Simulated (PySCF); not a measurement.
# C₃H₅NO: a look at the electrons, part 3 of 3

Aim: take C₃H₅NO and see where an electron leaves and enters, compute its lowest excited states and analyse its density (charges, bond critical points, surface potential).

PySCF 2.14.0; Gaussian basis, gas phase. The steps go on from the part before.

## Step 5: Density, bond paths and surface potential (PBE0/def2-svp)

The input, input.py:

```python
import numpy as np
from pyscf import gto, scf, dft
from pyscf.scf import atom_ks, atom_hf
from scipy.linalg import block_diag

def solve(mol, dm0=None, hcore=None):
    mf = (dft.UKS if mol.spin else dft.RKS)(mol, xc='pbe0')
    mf.grids.level = 3
    mf = mf.density_fit(auxbasis='def2-universal-jkfit')
    mf.conv_tol, mf.max_cycle = 1e-8, 80
    if hcore is not None:
        mf.get_hcore = lambda *args: hcore
    mf.kernel(dm0)
    if not mf.converged:
        mf = mf.newton().run(mf.mo_coeff, mf.mo_occ, max_cycle=30)
    assert mf.converged, 'SCF not converged'
    return mf

mol = gto.M(atom='''
N      1.79288     0.50407    -0.13260
C      1.10295    -0.53571    -0.03946
C     -0.35193    -0.61132     0.27937
C     -1.32914     0.01591    -0.62704
O     -0.99713     0.59166     0.59580
H      1.27233     1.36325     0.05616
H      1.59038    -1.49133    -0.20902
H     -0.67196    -1.47986     0.85031
H     -2.32634    -0.40247    -0.70411
H     -0.96883     0.53540    -1.50876
''', basis='def2-svp', charge=0, spin=0, verbose=4)
mf = solve(mol)
mf.analyze()
# spherically averaged free atoms, for the promolecule
atm = atom_ks.get_atm_nrks(mol, xc='pbe0')
pro = block_diag(*[(atm[a[0]][2] * atm[a[0]][3]) @ atm[a[0]][2].T for a in mol._atom])
np.savez('result.npz', e=mf.e_tot, c=mf.mo_coeff, occ=mf.mo_occ, eps=mf.mo_energy, pro=pro, dip=mf.dip_moment(verbose=0), s2=mf.spin_square()[0])
```

Run with:

```
$ OMP_NUM_THREADS=1 python input.py
```

What it wrote:

```text
[ENV] PYSCF_TMPDIR <dir>
[ENV] PYSCF_MAX_MEMORY 1375
[INPUT] verbose = 4
[INPUT] num. atoms = 10
[INPUT] num. electrons = 38
[INPUT] charge = 0
[INPUT] spin (= nelec alpha-beta = 2S) = 0
[INPUT] symmetry False subgroup None
[INPUT] Mole.unit = angstrom
[INPUT] Symbol           X                Y                Z      unit          X                Y                Z       unit  Magmom
[INPUT]  1 N      1.792880000000   0.504070000000  -0.132600000000 AA    3.388052174210   0.952554247610  -0.250577684117 Bohr   0.0
[INPUT]  2 C      1.102950000000  -0.535710000000  -0.039460000000 AA    2.084273429089  -1.012345182191  -0.074568592875 Bohr   0.0
[INPUT]  3 C     -0.351930000000  -0.611320000000   0.279370000000 AA   -0.665051315018  -1.155227374469   0.527932787420 Bohr   0.0
[INPUT]  4 C     -1.329140000000   0.015910000000  -0.627040000000 AA   -2.511710581204   0.030065542642  -1.184933869147 Bohr   0.0
[INPUT]  5 O     -0.997130000000   0.591660000000   0.595800000000 AA   -1.884302610588   1.118075358860   1.125898825016 Bohr   0.0
[INPUT]  6 H      1.272330000000   1.363250000000   0.056160000000 AA    2.404355240068   2.576169139313   0.106127019156 Bohr   0.0
[INPUT]  7 H      1.590380000000  -1.491330000000  -0.209020000000 AA    3.005382633986  -2.818205261348  -0.394990554557 Bohr   0.0
[INPUT]  8 H     -0.671960000000  -1.479860000000   0.850310000000 AA   -1.269820366663  -2.796530102699   1.606853020979 Bohr   0.0
[INPUT]  9 H     -2.326340000000  -0.402470000000  -0.704110000000 AA   -4.396145472621  -0.760558073354  -1.330575061568 Bohr   0.0
[INPUT] 10 H     -0.968830000000   0.535400000000  -1.508760000000 AA   -1.830823361262   1.011759367092  -2.851143187699 Bohr   0.0

nuclear repulsion = 169.190843541107
number of shells = 45
number of NR pGTOs = 155
number of NR cGTOs = 95
basis = def2-svp
ecp = {}

******** <class 'pyscf.df.df_jk.DFRKS'> ********
method = DFRKS
initial guess = minao
damping factor = 0
level_shift factor = 0
DIIS = <class 'pyscf.scf.diis.CDIIS'>
diis_start_cycle = 1
diis_space = 8
diis_damp = 0
SCF conv_tol = 1e-08
SCF conv_tol_grad = None
SCF max_cycles = 80
direct_scf = False
XC library pyscf.dft.libxc version 7.0.0
    S. Lehtola, C. Steigemann, M. J.T. Oliveira, and M. A.L. Marques.,  SoftwareX 7, 1–5 (2018)
XC functionals = pbe0
    C. Adamo and V. Barone.,  J. Chem. Phys. 110, 6158 (1999)
    M. Ernzerhof and G. E. Scuseria.,  J. Chem. Phys. 110, 5029 (1999)
radial grids:
    Treutler-Ahlrichs [JCP 102, 346 (1995); DOI:10.1063/1.469408] (M4) radial grids

becke partition: Becke, JCP 88, 2547 (1988); DOI:10.1063/1.454033
pruning grids: <function nwchem_prune at 0x7338b5393600>
grids dens level: 3
symmetrized grids: False
atomic radii adjust function: <function treutler_atomic_radii_adjust at 0x7338b5393ba0>
small_rho_cutoff = 0
Set gradient conv threshold to 0.0001
Initial guess from minao.
tot grids = 119384
******** <class 'pyscf.df.df.DF'> ********
auxbasis = def2-universal-jkfit
init E= -247.517432931945
  HOMO = -0.309837061611863  LUMO = -0.0853666126365624  gap/eV = 6.10815
cycle= 1 E= -246.690529476695  delta_E= 0.827  |g|=  0.6  |ddm|= 3.31
  HOMO = -0.195758063560772  LUMO = 0.0181740342714511  gap/eV = 5.82139
cycle= 2 E= -246.541644117145  delta_E= 0.149  |g|= 1.05  |ddm|= 1.48
  HOMO = -0.265998474448681  LUMO = -0.00183919564052459  gap/eV = 7.18814
cycle= 3 E= -246.764099643233  delta_E= -0.222  |g|= 0.0777  |ddm|= 0.988
  HOMO = -0.271966299577218  LUMO = -0.0121429026348285  gap/eV = 7.07015
cycle= 4 E= -246.765171768656  delta_E= -0.00107  |g|= 0.0454  |ddm|= 0.112
  HOMO = -0.273748463992203  LUMO = -0.0101637120315186  gap/eV = 7.17251
cycle= 5 E= -246.765609974561  delta_E= -0.000438  |g|= 0.0131  |ddm|= 0.0462
  HOMO = -0.271795353944597  LUMO = -0.00855537965871411  gap/eV = 7.16312
cycle= 6 E= -246.765644213811  delta_E= -3.42e-05  |g|= 0.00345  |ddm|= 0.014
  HOMO = -0.272407268145298  LUMO = -0.00902592423074333  gap/eV = 7.16697
cycle= 7 E= -246.765646849937  delta_E= -2.64e-06  |g|= 0.00048  |ddm|= 0.00382
  HOMO = -0.272371666739891  LUMO = -0.00900022559746283  gap/eV = 7.16670
cycle= 8 E= -246.765646898135  delta_E= -4.82e-08  |g|= 0.00022  |ddm|= 0.000658
  HOMO = -0.272382425140652  LUMO = -0.00899884520949534  gap/eV = 7.16703
cycle= 9 E= -246.765646909164  delta_E= -1.1e-08  |g|= 4.54e-05  |ddm|= 0.000252
  HOMO = -0.272386277664334  LUMO = -0.00900066605054128  gap/eV = 7.16709
cycle= 10 E= -246.765646909673  delta_E= -5.09e-10  |g|= 9.76e-06  |ddm|= 7.61e-05
  HOMO = -0.272388039243793  LUMO = -0.00900074322625999  gap/eV = 7.16713
Extra cycle  E= -246.765646909655  delta_E= 1.78e-11  |g|= 1.32e-05  |ddm|= 1.97e-05
converged SCF energy = -246.765646909655
**** SCF Summaries ****
Total Energy =                        -246.765646909654890
Nuclear Repulsion Energy =             169.190843541107427
One-electron Energy =                 -669.273132887613201
Two-electron Energy =                  253.316642436850884
Two-electron Coulomb Energy =          286.655360056883069
DFT Exchange-Correlation Energy =      -33.338717620032192
HOMO-LUMO gap [eV] =                     7.167133384697086
**** MO energy ****
MO #1   energy= -19.2446281520146  occ= 2
MO #2   energy= -14.3776537245157  occ= 2
MO #3   energy= -10.3027620632166  occ= 2
MO #4   energy= -10.3020182596512  occ= 2
MO #5   energy= -10.280577027699   occ= 2
MO #6   energy= -1.13810466144392  occ= 2
MO #7   energy= -0.927352567897167 occ= 2
MO #8   energy= -0.726512172682621 occ= 2
MO #9   energy= -0.682879773202092 occ= 2
MO #10  energy= -0.602547751304524 occ= 2
MO #11  energy= -0.561370206291539 occ= 2
MO #12  energy= -0.528628697554535 occ= 2
MO #13  energy= -0.471592523367972 occ= 2
MO #14  energy= -0.433882640424718 occ= 2
MO #15  energy= -0.423280423646626 occ= 2
MO #16  energy= -0.379494546919612 occ= 2
MO #17  energy= -0.322028936211688 occ= 2
MO #18  energy= -0.306494513959421 occ= 2
MO #19  energy= -0.272388039243793 occ= 2
MO #20  energy= -0.00900074322625999 occ= 0
MO #21  energy= 0.0797257022234379 occ= 0
MO #22  energy= 0.0897538120693882 occ= 0
MO #23  energy= 0.115481587561852  occ= 0
MO #24  energy= 0.117352613435525  occ= 0
MO #25  energy= 0.128353756140033  occ= 0
MO #26  energy= 0.149636819928378  occ= 0
MO #27  energy= 0.16494668897956   occ= 0
MO #28  energy= 0.272016235803223  occ= 0
MO #29  energy= 0.300349339388464  occ= 0
MO #30  energy= 0.333373324865651  occ= 0
MO #31  energy= 0.421689999315602  occ= 0
MO #32  energy= 0.470055487136392  occ= 0
MO #33  energy= 0.483461905221995  occ= 0
MO #34  energy= 0.505017119462019  occ= 0
MO #35  energy= 0.52648852492411   occ= 0
MO #36  energy= 0.554982246190898  occ= 0
MO #37  energy= 0.568502939603991  occ= 0
MO #38  energy= 0.607362380841715  occ= 0
MO #39  energy= 0.632980058838764  occ= 0
MO #40  energy= 0.653458385503209  occ= 0
MO #41  energy= 0.669044833326521  occ= 0
MO #42  energy= 0.673707865741401  occ= 0
MO #43  energy= 0.692987457311376  occ= 0
MO #44  energy= 0.706796795883899  occ= 0
MO #45  energy= 0.723036007293121  occ= 0
MO #46  energy= 0.759048394225883  occ= 0
MO #47  energy= 0.822013802763223  occ= 0
MO #48  energy= 0.841075625887109  occ= 0
MO #49  energy= 0.898734398951868  occ= 0
MO #50  energy= 0.982143153996755  occ= 0
MO #51  energy= 1.02092954840753   occ= 0
MO #52  energy= 1.12074501724683   occ= 0
MO #53  energy= 1.16046399656625   occ= 0
MO #54  energy= 1.27532313186223   occ= 0
MO #55  energy= 1.3145339091515    occ= 0
MO #56  energy= 1.34312316900706   occ= 0
MO #57  energy= 1.35461404363679   occ= 0
...
Spherically averaged atomic KS for {'H', 'N', 'C', 'O'}

******** <class 'pyscf.scf.atom_ks.AtomSphAverageRKS'> ********
method = AtomSphAverageRKS
initial guess = vsap
damping factor = 0
level_shift factor = 0
diis_start_cycle = 1
diis_space = 12
SCF conv_tol = 1e-09
SCF conv_tol_grad = None
SCF max_cycles = 50
direct_scf = True
direct_scf_tol = 1e-13
XC library pyscf.dft.libxc version 7.0.0
    S. Lehtola, C. Steigemann, M. J.T. Oliveira, and M. A.L. Marques.,  SoftwareX 7, 1–5 (2018)
XC functionals = pbe0
    C. Adamo and V. Barone.,  J. Chem. Phys. 110, 6158 (1999)
    M. Ernzerhof and G. E. Scuseria.,  J. Chem. Phys. 110, 5029 (1999)
radial grids:
    Treutler-Ahlrichs [JCP 102, 346 (1995); DOI:10.1063/1.469408] (M4) radial grids

becke partition: Becke, JCP 88, 2547 (1988); DOI:10.1063/1.454033
pruning grids: <function nwchem_prune at 0x7338b5393600>
grids dens level: 3
symmetrized grids: False
atomic radii adjust function: <function treutler_atomic_radii_adjust at 0x7338b5393ba0>
User specified grid scheme (100, 434)
small_rho_cutoff = 0
Set gradient conv threshold to 3.16228e-05
tot grids = 24536
init E= 114.947170601175
cycle= 1 E= 114.9417346283  delta_E= -0.00544  |g|=    0  |ddm|= 0.313
cycle= 2 E= 114.940131075963  delta_E= -0.0016  |g|=    0  |ddm|= 0.149
cycle= 3 E= 114.939055973606  delta_E= -0.00108  |g|=    0  |ddm|= 0.0771
cycle= 4 E= 114.939005192539  delta_E= -5.08e-05  |g|=    0  |ddm|= 0.0272
cycle= 5 E= 114.938971418726  delta_E= -3.38e-05  |g|=    0  |ddm|= 0.0136
cycle= 6 E= 114.938969828967  delta_E= -1.59e-06  |g|=    0  |ddm|= 0.00482
cycle= 7 E= 114.938968774254  delta_E= -1.05e-06  |g|=    0  |ddm|= 0.00241
cycle= 8 E= 114.938968724494  delta_E= -4.98e-08  |g|=    0  |ddm|= 0.000853
cycle= 9 E= 114.938968691496  delta_E= -3.3e-08  |g|=    0  |ddm|= 0.000426
cycle= 10 E= 114.938968689939  delta_E= -1.56e-09  |g|=    0  |ddm|= 0.000151
cycle= 11 E= 114.938968688849  delta_E= -1.09e-09  |g|=    0  |ddm|= 5e-05
cycle= 12 E= 114.938968688826  delta_E= -2.35e-11  |g|=    0  |ddm|= 5.93e-06
Extra cycle  E= 114.938968688824  delta_E= -1.98e-12  |g|=    0  |ddm|= 5.36e-06
Atomic HF for atom  N  converged. SCF energy = 114.938968688824

******** <class 'pyscf.scf.atom_ks.AtomSphAverageRKS'> ********
method = AtomSphAverageRKS
initial guess = vsap
damping factor = 0
level_shift factor = 0
diis_start_cycle = 1
diis_space = 12
SCF conv_tol = 1e-09
SCF conv_tol_grad = None
SCF max_cycles = 50
direct_scf = True
direct_scf_tol = 1e-13
XC library pyscf.dft.libxc version 7.0.0
    S. Lehtola, C. Steigemann, M. J.T. Oliveira, and M. A.L. Marques.,  SoftwareX 7, 1–5 (2018)
XC functionals = pbe0
    C. Adamo and V. Barone.,  J. Chem. Phys. 110, 6158 (1999)
    M. Ernzerhof and G. E. Scuseria.,  J. Chem. Phys. 110, 5029 (1999)
radial grids:
    Treutler-Ahlrichs [JCP 102, 346 (1995); DOI:10.1063/1.469408] (M4) radial grids

becke partition: Becke, JCP 88, 2547 (1988); DOI:10.1063/1.454033
pruning grids: <function nwchem_prune at 0x7338b5393600>
grids dens level: 3
symmetrized grids: False
atomic radii adjust function: <function treutler_atomic_radii_adjust at 0x7338b5393ba0>
User specified grid scheme (100, 434)
small_rho_cutoff = 0
Set gradient conv threshold to 3.16228e-05
tot grids = 24752
init E= 131.579269670713
cycle= 1 E= 131.563637010077  delta_E= -0.0156  |g|=    0  |ddm|= 0.565
cycle= 2 E= 131.559989255319  delta_E= -0.00365  |g|=    0  |ddm|= 0.228
cycle= 3 E= 131.558817013847  delta_E= -0.00117  |g|=    0  |ddm|= 0.119
cycle= 4 E= 131.558614323423  delta_E= -0.000203  |g|=    0  |ddm|= 0.0556
cycle= 5 E= 131.55854972572  delta_E= -6.46e-05  |g|=    0  |ddm|= 0.0278
cycle= 6 E= 131.558538595372  delta_E= -1.11e-05  |g|=    0  |ddm|= 0.013
cycle= 7 E= 131.558535062977  delta_E= -3.53e-06  |g|=    0  |ddm|= 0.00652
cycle= 8 E= 131.558534451883  delta_E= -6.11e-07  |g|=    0  |ddm|= 0.00305
cycle= 9 E= 131.55853425814  delta_E= -1.94e-07  |g|=    0  |ddm|= 0.00153
cycle= 10 E= 131.558534224589  delta_E= -3.36e-08  |g|=    0  |ddm|= 0.000715
cycle= 11 E= 131.558534213955  delta_E= -1.06e-08  |g|=    0  |ddm|= 0.000358
cycle= 12 E= 131.558534212113  delta_E= -1.84e-09  |g|=    0  |ddm|= 0.000168
cycle= 13 E= 131.558534211403  delta_E= -7.09e-10  |g|=    0  |ddm|= 4.96e-05
Extra cycle  E= 131.558534211392  delta_E= -1.13e-11  |g|=    0  |ddm|= 1.31e-05
Atomic HF for atom  C  converged. SCF energy = 131.558534211392

******** <class 'pyscf.scf.atom_ks.AtomSphAverageRKS'> ********
method = AtomSphAverageRKS
initial guess = vsap
damping factor = 0
level_shift factor = 0
diis_start_cycle = 1
diis_space = 12
SCF conv_tol = 1e-09
SCF conv_tol_grad = None
SCF max_cycles = 50
direct_scf = True
direct_scf_tol = 1e-13
XC library pyscf.dft.libxc version 7.0.0
    S. Lehtola, C. Steigemann, M. J.T. Oliveira, and M. A.L. Marques.,  SoftwareX 7, 1–5 (2018)
XC functionals = pbe0
    C. Adamo and V. Barone.,  J. Chem. Phys. 110, 6158 (1999)
    M. Ernzerhof and G. E. Scuseria.,  J. Chem. Phys. 110, 5029 (1999)
radial grids:
    Treutler-Ahlrichs [JCP 102, 346 (1995); DOI:10.1063/1.469408] (M4) radial grids

becke partition: Becke, JCP 88, 2547 (1988); DOI:10.1063/1.454033
pruning grids: <function nwchem_prune at 0x7338b5393600>
grids dens level: 3
symmetrized grids: False
atomic radii adjust function: <function treutler_atomic_radii_adjust at 0x7338b5393ba0>
User specified grid scheme (100, 434)
small_rho_cutoff = 0
Set gradient conv threshold to 3.16228e-05
tot grids = 24752
init E= 94.4485926353531
cycle= 1 E= 94.4473992821972  delta_E= -0.00119  |g|=    0  |ddm|= 0.0977
cycle= 2 E= 94.4473700727091  delta_E= -2.92e-05  |g|=    0  |ddm|= 0.0194
cycle= 3 E= 94.4473361865453  delta_E= -3.39e-05  |g|=    0  |ddm|= 0.0111
cycle= 4 E= 94.4473355987533  delta_E= -5.88e-07  |g|=    0  |ddm|= 0.00315
cycle= 5 E= 94.4473348042824  delta_E= -7.94e-07  |g|=    0  |ddm|= 0.00161
cycle= 6 E= 94.4473347959039  delta_E= -8.38e-09  |g|=    0  |ddm|= 0.000383
cycle= 7 E= 94.4473347843786  delta_E= -1.15e-08  |g|=    0  |ddm|= 0.000148
cycle= 8 E= 94.4473347844654  delta_E= 8.68e-11  |g|=    0  |ddm|= 4.1e-05
Extra cycle  E= 94.4473347843722  delta_E= -9.31e-11  |g|=    0  |ddm|= 4.05e-05
Atomic HF for atom  O  converged. SCF energy = 94.4473347843722

******** <class 'pyscf.scf.atom_ks.AtomSphAverageRKS'> ********
method = AtomSphAverageRKS
initial guess = vsap
damping factor = 0
level_shift factor = 0
diis_start_cycle = 1
diis_space = 12
SCF conv_tol = 1e-09
SCF conv_tol_grad = None
SCF max_cycles = 50
direct_scf = True
direct_scf_tol = 1e-13
XC library pyscf.dft.libxc version 7.0.0
    S. Lehtola, C. Steigemann, M. J.T. Oliveira, and M. A.L. Marques.,  SoftwareX 7, 1–5 (2018)
XC functionals = pbe0
    C. Adamo and V. Barone.,  J. Chem. Phys. 110, 6158 (1999)
    M. Ernzerhof and G. E. Scuseria.,  J. Chem. Phys. 110, 5029 (1999)
radial grids:
    Treutler-Ahlrichs [JCP 102, 346 (1995); DOI:10.1063/1.469408] (M4) radial grids

becke partition: Becke, JCP 88, 2547 (1988); DOI:10.1063/1.454033
pruning grids: <function nwchem_prune at 0x7338b5393600>
grids dens level: 3
symmetrized grids: False
atomic radii adjust function: <function treutler_atomic_radii_adjust at 0x7338b5393ba0>
User specified grid scheme (100, 434)
small_rho_cutoff = 0
Set gradient conv threshold to 3.16228e-05
tot grids = 26240
init E= 168.764120714908
cycle= 1 E= 168.756730706349  delta_E= -0.00739  |g|=    0  |ddm|= 0.207
cycle= 2 E= 168.756716271191  delta_E= -1.44e-05  |g|=    0  |ddm|= 0.00912
cycle= 3 E= 168.756716215769  delta_E= -5.54e-08  |g|=    0  |ddm|= 0.000565
cycle= 4 E= 168.756716215561  delta_E= -2.08e-10  |g|=    0  |ddm|= 3.46e-05
Extra cycle  E= 168.75671621556  delta_E= -7.67e-13  |g|=    0  |ddm|= 2.12e-06
Atomic HF for atom  H  converged. SCF energy = 168.75671621556
```

Wall time 6.6 s (1 thread of Intel Xeon 6975P-C (Granite Rapids), shared host); peak memory 0.4 GiB.

## Step 6: What the saved matrices give

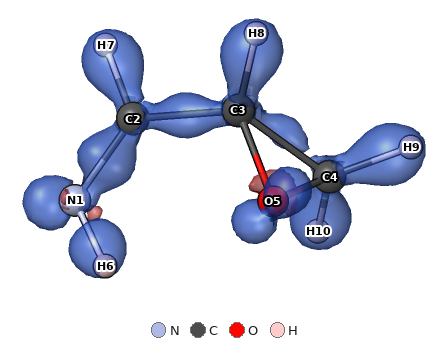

Deformation density (molecule less spherical, spin-averaged free atoms at the same positions), surfaces at ±0.3 e/Å³; blue: gain, red: loss.

Describe the bonding that the map shows.

The five largest and four smallest: N1–H6: +0.82 e/Å³ at the bond critical point (bond length 1.02 Å, Mayer order 0.9). C4–H9: +0.75 e/Å³ at the bond critical point (bond length 1.08 Å, Mayer order 1.0). C4–H10: +0.75 e/Å³ at the bond critical point (bond length 1.08 Å, Mayer order 0.9). C2–H7: +0.75 e/Å³ at the bond critical point (bond length 1.09 Å, Mayer order 1.0). C3–H8: +0.74 e/Å³ at the bond critical point (bond length 1.09 Å, Mayer order 0.9). C2–C3: +0.54 e/Å³ at the bond critical point (bond length 1.49 Å, Mayer order 1.0). C3–C4: +0.35 e/Å³ at the bond critical point (bond length 1.47 Å, Mayer order 1.1). C4–O5: +0.11 e/Å³ at the bond critical point (bond length 1.39 Å, Mayer order 1.0). C3–O5: +0.09 e/Å³ at the bond critical point (bond length 1.40 Å, Mayer order 1.0). In all, 2.3 electrons are displaced relative to the promolecule. A small or negative value marks a very polar bond or one between electron-rich atoms, whose free-atom densities already overlap strongly.

Where do the Hirshfeld charges lie?

The highest Hirshfeld charge is on H6 (+0.10 e), the lowest on N1 (−0.23 e).

```json
{"atom": "N1", "charge (e)": "−0.23"}
{"atom": "C2", "charge (e)": "+0.04"}
{"atom": "C3", "charge (e)": "+0.02"}
{"atom": "C4", "charge (e)": "−0.01"}
{"atom": "O5", "charge (e)": "−0.14"}
{"atom": "H6", "charge (e)": "+0.10"}
{"atom": "H7", "charge (e)": "+0.05"}
{"atom": "H8", "charge (e)": "+0.05"}
{"atom": "H9", "charge (e)": "+0.05"}
{"atom": "H10", "charge (e)": "+0.05"}
```

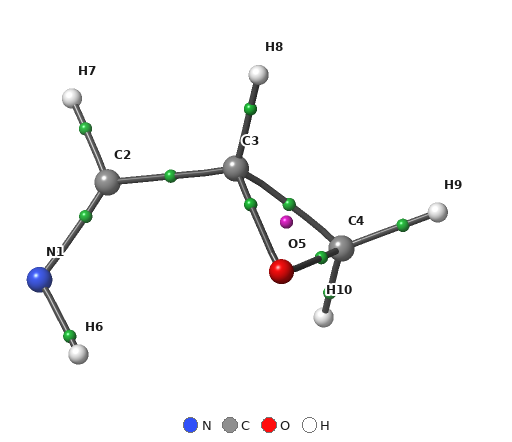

Molecular graph of the electron density (QTAIM): bond paths, bond critical points (green), ring points (magenta, if any); weak paths are dashed.

How many critical points of each kind are there, and does the count close?

10 nuclei, 10 bond, 1 ring and 0 cage critical points: 10 − 10 + 1 − 0 = 1, as the Poincaré–Hopf relation requires.

Give the properties at the bond critical points.

```tsv
bond	length (Å)	ρ (a.u.)	∇²ρ (a.u.)	ε	H (a.u.)
N1–C2	1.251	0.399	−0.68	0.22	−0.732
N1–H6	1.022	0.331	−1.54	0.02	−0.434
C4–H9	1.084	0.286	−1.11	0.04	−0.314
C4–H10	1.085	0.286	−1.11	0.04	−0.314
C2–H7	1.086	0.285	−1.10	0.02	−0.312
C3–H8	1.088	0.284	−1.09	0.04	−0.309
C4–O5	1.392	0.270	−0.34	0.48	−0.392
C2–C3	1.491	0.266	−0.65	0.08	−0.223
C3–O5	1.401	0.264	−0.35	0.53	−0.371
C3–C4	1.473	0.248	−0.48	0.32	−0.211
```

What kind of interaction is C4–H10?

Shared-shell (covalent): ρ = 0.286, ∇²ρ = −1.11, H = −0.314 a.u.

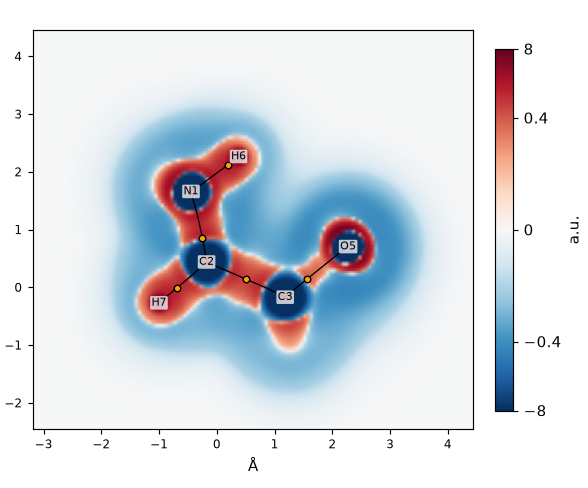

Negative Laplacian of the density (−∇²ρ) in the plane of N1, C2, C3, O5, H6 and H7 (red positive, blue negative, colour scale in a.u., logarithmic beyond ±0.04), with bond paths and bond critical points (dots).

Sort the bonds in the plane by the sign of ∇²ρ at their critical points.

Concentrated (∇²ρ < 0): N1–C2 (−0.68 a.u.); N1–H6 (−1.54 a.u.); C2–H7 (−1.10 a.u.); C2–C3 (−0.65 a.u.); C3–O5 (−0.35 a.u.). At none is it depleted.

Where along N1–H6 does the critical point lie?

0.78 Å from N1 and 0.24 Å from H6.

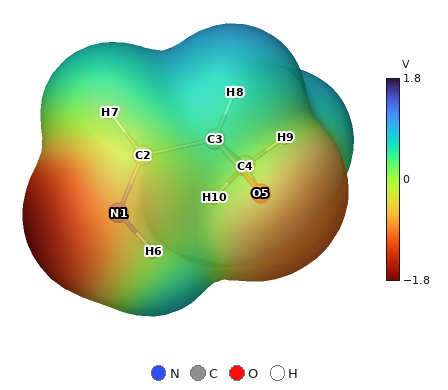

Electrostatic potential on the surface of electron density 0.001 a.u.

Where are the extremes of the potential on the surface?

Highest: 0.97 V, 1.3 Å from H8. Further maxima include 0.93 V, 1.3 Å from H9; 0.84 V, 1.3 Å from H10. Lowest: −1.78 V, 1.9 Å from N1. Further minima include −1.11 V, 1.7 Å from O5.

## Step 7: Results

This closing draws on all 3 parts.

| quantity | value |
| --- | --- |
| lowest singlet excitation (BHandHLYP/6-311g**) | 5.50 eV |
| dipole moment (PBE0/def2-svp) | 2.65 D |
| HOMO, LUMO (PBE0/def2-svp) | -7.41, -0.24 eV |

At PBE0/def2-svp: The highest Hirshfeld charge is on H6 (+0.10 e), the lowest on N1 (−0.23 e). All values hold at the given geometry, in the gas phase.
